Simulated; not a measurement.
# AlH₃+ (doublet): one geometry, many settings at a displaced geometry (v1)

Aim: run AlH₃+ (doublet) at one geometry under a spread of methods and options, and see what each costs and gives.

Program: an electronic-structure code, Gaussian basis. Level of theory: the settings change from run to run. These are calculated values, not measurements.

18 further runs of the same task are left out: 9 for a known fault of the program, 5 that didn't finish, 4 set aside as unsound or not needed.

### Step 1. The geometry

The geometry is a PBE0/def2-TZVP stationary point (not a proven minimum) with its atoms shifted at random (size 0.040 Å).

4 atoms, charge 1, spin multiplicity 2.

Atoms are counted from 1 here; the program's logs count them from 0.

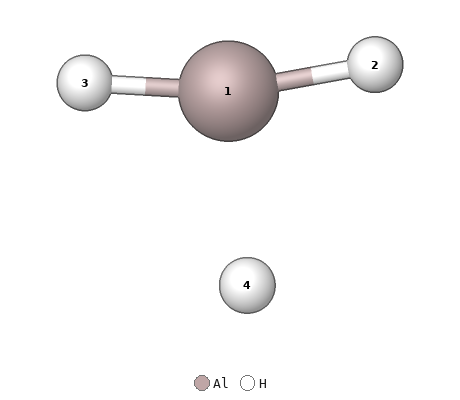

The geometry (aluminium light grey, hydrogen white); atoms are numbered from 1 in the order of the file.

### Step 2. BCCD on UHF/def2-TZVP

File in.yaml:

```yaml
crystal:
  periodic: [false, false, false]
  atoms:
    - {symbol: Al, position_ang: [0.000314, 0.056895, 0.002986]}
    - {symbol: H, position_ang: [-0.000519, 0.209794, -1.559365]}
    - {symbol: H, position_ang: [0.047445, 0.269106, 1.500417]}
    - {symbol: H, position_ang: [-0.055332, -2.001924, -0.020978]}
basis:
  gaussian: {orbitals: def2-TZVP}
total_charge: 1
magnetization: {spin_polarized: true, initial_magnetization: 1}
correlation: {method: bccd, electrons: valence}
```

Command:

```sh
$ dft run in.yaml --threads 1 --pin off --events-out ev --progress --plain --max-ram 2393MiB
```

Log:

```text
Functional definition: HF
  name "HF"
  cite "Fock, Z. Phys. 61, 126 (1930) doi:10.1007/BF01340294"
  parent pbe
  exchange = exact_x
  correlation = 0
376 factors; integrals over basis functions are off by at most 1.8e-3 eV
mean field evaluation 1: about -6619.2402 eV, gradient 7.5e0 eV
mean field evaluation 2: about -6619.2401 eV, gradient 7.5e0 eV
mean field evaluation 4: about -6620.2004 eV, gradient 6.9e-1 eV
mean field evaluation 8: about -6620.2117 eV, gradient 2.5e-3 eV
mean field evaluation 16: about -6620.2119 eV, gradient 2.0e-1 eV
mean field evaluation 32: about -6616.5920 eV, gradient 4.5e-3 eV
mean field -6620.21174579 eV, -243.2882943171 hartree, gradient 1.5e-6 eV, S^2 0.753024; 0 other end points of the search recorded, 0 dependent functions left out
5 core orbitals not correlated: weight in the atoms' cores, before any rotation towards them, 1.000 or more for the frozen orbitals, at most 0.000 for the correlated occupied ones
reference -6620.21174579 eV, -243.2882943171 hartree; 3, 2 occupied and 47, 48 virtual orbitals, 376 factors
second order -1.58395122 eV of doubles, -0.00000000 eV of singles
cycle   1  -1.93063003 eV  change   -3.5e-1 eV  update   4.8e-2
cycle   2  -2.08724141 eV  change   -1.6e-1 eV  update   2.0e-2
cycle   3  -2.09175243 eV  change   -4.5e-3 eV  update   6.8e-3
cycle   4  -2.09250069 eV  change   -7.5e-4 eV  update   3.1e-3
cycle   5  -2.09272212 eV  change   -2.2e-4 eV  update   1.5e-3
cycle   6  -2.09290105 eV  change   -1.8e-4 eV  update   5.4e-4
cycle   7  -2.09312291 eV  change   -2.2e-4 eV  update   2.1e-4
cycle   8  -2.09310540 eV  change    1.8e-5 eV  update   9.2e-5
cycle   9  -2.09306404 eV  change    4.1e-5 eV  update   4.9e-5
cycle  10  -2.09308328 eV  change   -1.9e-5 eV  update   2.5e-5
cycle  11  -2.09308839 eV  change   -5.1e-6 eV  update   1.2e-5
cycle  12  -2.09308671 eV  change    1.7e-6 eV  update   4.5e-6
Total energy: -6622.30483250 eV, -243.3652138350 hartree
```

It took 2.6 s on 1 thread of Intel Xeon at 2.50GHz, shared host.

From the report: ⟨S²⟩ of the determinant 0.753 (pure doublet: 0.75); correlation -2.0931 eV; largest double amplitude 0.05.

### Step 3. CASSCF(3,4)/def2-mTZVP

Changes to in.yaml since step 2:

```diff
@@ -8,5 +8,6 @@
 basis:
-  gaussian: {orbitals: def2-TZVP}
+  gaussian: {orbitals: def2-mTZVP}
 total_charge: 1
-magnetization: {spin_polarized: true, initial_magnetization: 1}
-correlation: {method: bccd, electrons: valence}
+magnetization: {spin_polarized: false, initial_magnetization: 1}
+correlation: {active_space: {window: {electrons: 3, orbitals: 4}, states: [{multiplicity: 2, weights: [0.5, 0.5, 1, 0.5]}], root: 3}}
+output: {forces: true}
```

Same command.

Log:

```text
Functional definition: HF
  name "HF"
  cite "Fock, Z. Phys. 61, 126 (1930) doi:10.1007/BF01340294"
  parent pbe
  exchange = exact_x
  correlation = 0
511 factors; integrals over basis functions are off by at most 2.4e-7 eV
mean field evaluation 1: about -6618.9254 eV, gradient 8.7e0 eV
mean field evaluation 2: about -6618.9255 eV, gradient 8.7e0 eV
mean field evaluation 4: about -6619.9245 eV, gradient 6.9e-1 eV
mean field evaluation 8: about -6619.9271 eV, gradient 5.4e-4 eV
mean field -6619.92706696 eV, -243.2778325632 hartree, gradient 9.3e-7 eV, S^2 0.750000; 0 other end points of the search recorded, 0 dependent functions left out
reference -6619.92706696 eV, -243.2778325632 hartree; 8, 7 occupied and 23, 24 virtual orbitals, 511 factors
state -6619.91045392 eV, -243.2772220450 hartree
state -6615.90499287 eV, -243.1300240665 hartree
state -6613.76632243 eV, -243.0514293774 hartree
state -6613.30403307 eV, -243.0344405569 hartree
the calculation of the forces begins
Total energy: -6613.30403307 eV, -243.0344405569 hartree
Atom 0 at     0.000314     0.056895     0.002986 Å, force    -0.006151    -0.668578     2.552781 eV/Å
Atom 1 at    -0.000519     0.209794    -1.559365 Å, force    -0.007243     0.459874    -3.328499 eV/Å
Atom 2 at     0.047445     0.269106     1.500417 Å, force     0.022267     0.329662     0.829601 eV/Å
Atom 3 at    -0.055332    -2.001924    -0.020978 Å, force    -0.008873    -0.120957    -0.053883 eV/Å
Dipole moment:    -0.019020    -0.124913    -0.515391 e Å
```

Wall time 2 s (1 thread of Intel Xeon at 2.50GHz, shared host).

From the report: 24 determinants; active occupations (of the averaged states) 1.28, 1.06, 0.60, 0.06.

### Step 4. CASSCF(3,8)/def2-SVP

Changes to in.yaml since step 3:

```diff
@@ -8,6 +8,6 @@
 basis:
-  gaussian: {orbitals: def2-mTZVP}
+  gaussian: {orbitals: def2-SVP}
 total_charge: 1
 magnetization: {spin_polarized: false, initial_magnetization: 1}
-correlation: {active_space: {window: {electrons: 3, orbitals: 4}, states: [{multiplicity: 2, weights: [0.5, 0.5, 1, 0.5]}], root: 3}}
+correlation: {active_space: {window: {electrons: 3, orbitals: 8}}}
 output: {forces: true}
```

The command is unchanged.

Log:

```text
Functional definition: HF
  name "HF"
  cite "Fock, Z. Phys. 61, 126 (1930) doi:10.1007/BF01340294"
  parent pbe
  exchange = exact_x
  correlation = 0
312 factors; integrals over basis functions are off by at most 1.7e-3 eV
mean field evaluation 1: about -6616.8935 eV, gradient 8.3e0 eV
mean field evaluation 2: about -6616.8957 eV, gradient 8.3e0 eV
mean field evaluation 4: about -6617.8244 eV, gradient 6.2e-1 eV
mean field evaluation 8: about -6617.8272 eV, gradient 4.8e-4 eV
mean field -6617.82715609 eV, -243.2006622621 hartree, gradient 2.4e-6 eV, S^2 0.750000; 0 other end points of the search recorded, 0 dependent functions left out
reference -6617.82715609 eV, -243.2006622621 hartree; 8, 7 occupied and 25, 26 virtual orbitals, 312 factors
state -6618.69654682 eV, -243.2326117818 hartree
the calculation of the forces begins
Total energy: -6618.69654682 eV, -243.2326117818 hartree
Atom 0 at     0.000314     0.056895     0.002986 Å, force     0.035624     0.155688    -0.817612 eV/Å
Atom 1 at    -0.000519     0.209794    -1.559365 Å, force    -0.022226    -0.079345     0.323341 eV/Å
Atom 2 at     0.047445     0.269106     1.500417 Å, force    -0.005632     0.068888     0.527854 eV/Å
Atom 3 at    -0.055332    -2.001924    -0.020978 Å, force    -0.007766    -0.145231    -0.033584 eV/Å
Dipole moment:    -0.018903    -0.199648    -0.025693 e Å
```

Run time: 3 s. Hardware: 1 thread of Intel Xeon at 2.50GHz, shared host.

From the report: 224 determinants; active occupations 1.96, 1.00, 0.02, 0.01, 0.01, 0.01, 0.00, 0.00.

### Step 5. CASCI(3,2)/6-31G

Changes to in.yaml since step 4:

```diff
@@ -8,6 +8,6 @@
 basis:
-  gaussian: {orbitals: def2-SVP}
+  gaussian: {orbitals: 6-31G}
 total_charge: 1
 magnetization: {spin_polarized: false, initial_magnetization: 1}
-correlation: {active_space: {window: {electrons: 3, orbitals: 8}}}
+correlation: {active_space: {window: {electrons: 3, orbitals: 2}, fixed_orbitals: true}}
 output: {forces: true}
```

The command is unchanged.

Log:

```text
Functional definition: HF
  name "HF"
  cite "Fock, Z. Phys. 61, 126 (1930) doi:10.1007/BF01340294"
  parent pbe
  exchange = exact_x
  correlation = 0
234 factors; integrals over basis functions are off by at most 1.4e-4 eV
mean field evaluation 1: about -6618.1044 eV, gradient 7.6e0 eV
mean field evaluation 2: about -6618.1058 eV, gradient 7.6e0 eV
mean field evaluation 4: about -6618.9339 eV, gradient 5.5e-1 eV
mean field evaluation 8: about -6618.9355 eV, gradient 2.7e-4 eV
mean field -6618.93545750 eV, -243.2413915874 hartree, gradient 1.5e-6 eV, S^2 0.750000; 0 other end points of the search recorded, 0 dependent functions left out
reference -6618.93545750 eV, -243.2413915874 hartree; 8, 7 occupied and 11, 12 virtual orbitals, 234 factors
state -6618.93545750 eV, -243.2413915874 hartree
the calculation of the forces begins
Total energy: -6618.93545750 eV, -243.2413915874 hartree
Atom 0 at     0.000314     0.056895     0.002986 Å, force     0.054714     0.678779    -0.985267 eV/Å
Atom 1 at    -0.000519     0.209794    -1.559365 Å, force    -0.030219    -0.117561     0.172184 eV/Å
Atom 2 at     0.047445     0.269106     1.500417 Å, force    -0.006909    -0.011754     0.804437 eV/Å
Atom 3 at    -0.055332    -2.001924    -0.020978 Å, force    -0.017586    -0.549464     0.008646 eV/Å
Dipole moment:    -0.014822    -0.136210     0.008750 e Å
```

It took 0.43 s on 1 thread of Intel Xeon at 2.50GHz, shared host.

From the report: 2 determinants; active occupations 2.00, 1.00. With so small a space the active step adds no correlation: the energy is the mean field's.

### Step 6. CCSD(T)/6-31G*

Changes to in.yaml since step 5:

```diff
@@ -8,6 +8,7 @@
 basis:
-  gaussian: {orbitals: 6-31G}
+  gaussian: {orbitals: "6-31G*", fitting: {mean_field: def2-universal-jkfit}}
 total_charge: 1
 magnetization: {spin_polarized: false, initial_magnetization: 1}
-correlation: {active_space: {window: {electrons: 3, orbitals: 2}, fixed_orbitals: true}}
+hamiltonian: {xc: {name: PBE}}
+correlation: {method: ccsd_t, electrons: all}
 output: {forces: true}
```

Same command.

Log:

```text
Functional definition: PBE
  name "PBE"
  cite "Perdew, Burke & Ernzerhof, Phys. Rev. Lett. 77, 3865 (1996) doi:10.1103/PhysRevLett.77.3865"
  parent pbe
  parameter kappa = 0.804
  parameter beta = 0.06672455060314922
  exchange = pbe_x(kappa = kappa, mu = beta*pi^2/3)
  correlation = pbe_c(beta = beta)
182 factors; integrals over basis functions are off by at most 1.3e-1 eV
mean field evaluation 1: about -6628.7621 eV, gradient 1.4e1 eV
mean field evaluation 2: about -6628.7619 eV, gradient 1.4e1 eV
mean field evaluation 4: about -6629.4859 eV, gradient 5.3e0 eV
mean field evaluation 8: about -6629.8328 eV, gradient 8.0e-2 eV
mean field evaluation 16: about -6629.8328 eV, gradient 1.5e-5 eV
mean field -6629.83280078 eV, -243.6418615667 hartree, gradient 4.8e-7 eV, S^2 0.750000; 0 other end points of the search recorded, 0 dependent functions left out
reference -6619.11940700 eV, -243.2481516071 hartree; 8, 7 occupied and 17, 18 virtual orbitals, 182 factors
second order -1.45281526 eV of doubles, -0.27276408 eV of singles
cycle   1  -1.96034980 eV  change   -2.4e-1 eV  update   4.1e-2
cycle   2  -2.07017862 eV  change   -1.1e-1 eV  update   1.5e-2
cycle   3  -2.07372992 eV  change   -3.6e-3 eV  update   4.1e-3
cycle   4  -2.07498142 eV  change   -1.3e-3 eV  update   1.8e-3
cycle   5  -2.07506063 eV  change   -7.9e-5 eV  update   6.8e-4
cycle   6  -2.07506934 eV  change   -8.7e-6 eV  update   2.4e-4
cycle   7  -2.07514442 eV  change   -7.5e-5 eV  update   1.1e-4
cycle   8  -2.07515073 eV  change   -6.3e-6 eV  update   5.3e-5
cycle   9  -2.07514509 eV  change    5.6e-6 eV  update   2.0e-5
cycle  10  -2.07514675 eV  change   -1.7e-6 eV  update   1.1e-5
cycle  11  -2.07514564 eV  change    1.1e-6 eV  update   5.2e-6
cycle  12  -2.07514622 eV  change   -5.8e-7 eV  update   2.1e-6
perturbative correction -0.02672831 eV, -0.0009822472 hartree
the calculation of the forces begins
Total energy: -6621.22128153 eV, -243.3253940711 hartree
Atom 0 at     0.000314     0.056895     0.002986 Å, force     0.019022     0.060349    -0.919309 eV/Å
Atom 1 at    -0.000519     0.209794    -1.559365 Å, force    -0.020737    -0.043146     0.001221 eV/Å
Atom 2 at     0.047445     0.269106     1.500417 Å, force     0.007257     0.085480     0.919346 eV/Å
Atom 3 at    -0.055332    -2.001924    -0.020978 Å, force    -0.005542    -0.102684    -0.001258 eV/Å
Dipole moment:    -0.014799    -0.157425     0.002761 e Å
```

Run time: 4.5 s. Hardware: 1 thread of Intel Xeon at 2.50GHz, shared host.

From the report: correlation -2.1019 eV; T1 0.019; largest double amplitude 0.05. The orbitals are Kohn-Sham ones, so correlation energy and T1 don't compare with those on Hartree-Fock orbitals.

### Step 7. MRCISD+Q(relaxed)(5,5)/def2-SVP

File in.yaml:

```yaml
crystal:
  periodic: [false, false, false]
  atoms:
    - {symbol: Al, position_ang: [0.000314, 0.056895, 0.002986]}
    - {symbol: H, position_ang: [-0.000519, 0.209794, -1.559365]}
    - {symbol: H, position_ang: [0.047445, 0.269106, 1.500417]}
    - {symbol: H, position_ang: [-0.055332, -2.001924, -0.020978]}
basis:
  gaussian: {orbitals: def2-SVP}
total_charge: 1
magnetization: {spin_polarized: false, initial_magnetization: 1}
correlation: {method: fic_mrcisd_q_relaxed, electrons: outside_noble_gas, active_space: {window: {electrons: 5, orbitals: 5}}}
```

Same command.

Log:

```text
Functional definition: HF
  name "HF"
  cite "Fock, Z. Phys. 61, 126 (1930) doi:10.1007/BF01340294"
  parent pbe
  exchange = exact_x
  correlation = 0
312 factors; integrals over basis functions are off by at most 1.7e-3 eV
mean field evaluation 1: about -6616.8935 eV, gradient 8.3e0 eV
mean field evaluation 2: about -6616.8957 eV, gradient 8.3e0 eV
mean field evaluation 4: about -6617.8244 eV, gradient 6.2e-1 eV
mean field evaluation 8: about -6617.8272 eV, gradient 4.8e-4 eV
mean field -6617.82715609 eV, -243.2006622621 hartree, gradient 2.4e-6 eV, S^2 0.750000; 0 other end points of the search recorded, 0 dependent functions left out
reference -6617.82715609 eV, -243.2006622621 hartree; 8, 7 occupied and 25, 26 virtual orbitals, 312 factors
state -6618.67471731 eV, -243.2318095623 hartree
contracted CI cycle   1: correlation 0.00000000 eV, 0.0000000000 hartree, residual 7.76e0 eV
contracted CI cycle   2: correlation -1.02805042 eV, -0.0377801561 hartree, residual 1.67e0 eV
contracted CI cycle   3: correlation -1.07714532 eV, -0.0395843603 hartree, residual 6.90e-1 eV
contracted CI cycle   4: correlation -1.08630621 eV, -0.0399210170 hartree, residual 2.37e-1 eV
contracted CI cycle   5: correlation -1.08751007 eV, -0.0399652579 hartree, residual 9.97e-2 eV
contracted CI cycle   6: correlation -1.08776890 eV, -0.0399747698 hartree, residual 5.25e-2 eV
contracted CI cycle   7: correlation -1.08782892 eV, -0.0399769756 hartree, residual 2.21e-2 eV
contracted CI cycle   8: correlation -1.08783853 eV, -0.0399773285 hartree, residual 9.31e-3 eV
contracted CI cycle   9: correlation -1.08784026 eV, -0.0399773921 hartree, residual 3.90e-3 eV
contracted CI cycle  10: correlation -1.08784055 eV, -0.0399774027 hartree, residual 1.67e-3 eV
contracted CI cycle  11: correlation -1.08784062 eV, -0.0399774054 hartree, residual 9.44e-4 eV
state -6618.67471731 eV, -243.2318095623 hartree; corrected -6619.79150551 eV, -243.2728507716 hartree
Total energy: -6619.79150551 eV, -243.2728507716 hartree
```

Run time: 1.8 s. Hardware: 1 thread of Intel Xeon at 2.50GHz, shared host.

From the report: 100 determinants; active occupations 1.98, 1.96, 1.00, 0.04, 0.02.

### Step 8. All runs side by side

```
                                                level         correlated  functions  energy (eV)    time
                                BCCD on UHF/def2-TZVP            valence         55   -6622.3048   2.6 s
CASSCF(3,4)/def2-mTZVP (excited root 3 of an average)                            31   -6613.3040     2 s
                                 CASSCF(3,8)/def2-SVP                            33   -6618.6965     3 s
                                     CASCI(3,2)/6-31G                            19   -6618.9355  0.43 s
                     CCSD(T)/6-31G* (on PBE orbitals)                all         25   -6621.2213   4.5 s
                      MRCISD+Q(relaxed)(5,5)/def2-SVP  outside noble gas         33   -6619.7915   1.8 s
```

### Step 9. Outcome

| quantity | value |
| --- | --- |
| runs | 6 |
| quickest | CASCI(3,2)/6-31G, 0.43 s |
| slowest | CCSD(T)/6-31G* (on PBE orbitals), 4.5 s |

**Reading.** Total energies in different bases, with other cores or another treatment of relativity can't be set against each other. CCSD(T)/6-31G* (on PBE orbitals) took 11 times as long as CASCI(3,2)/6-31G; the jobs differ in more than the method.
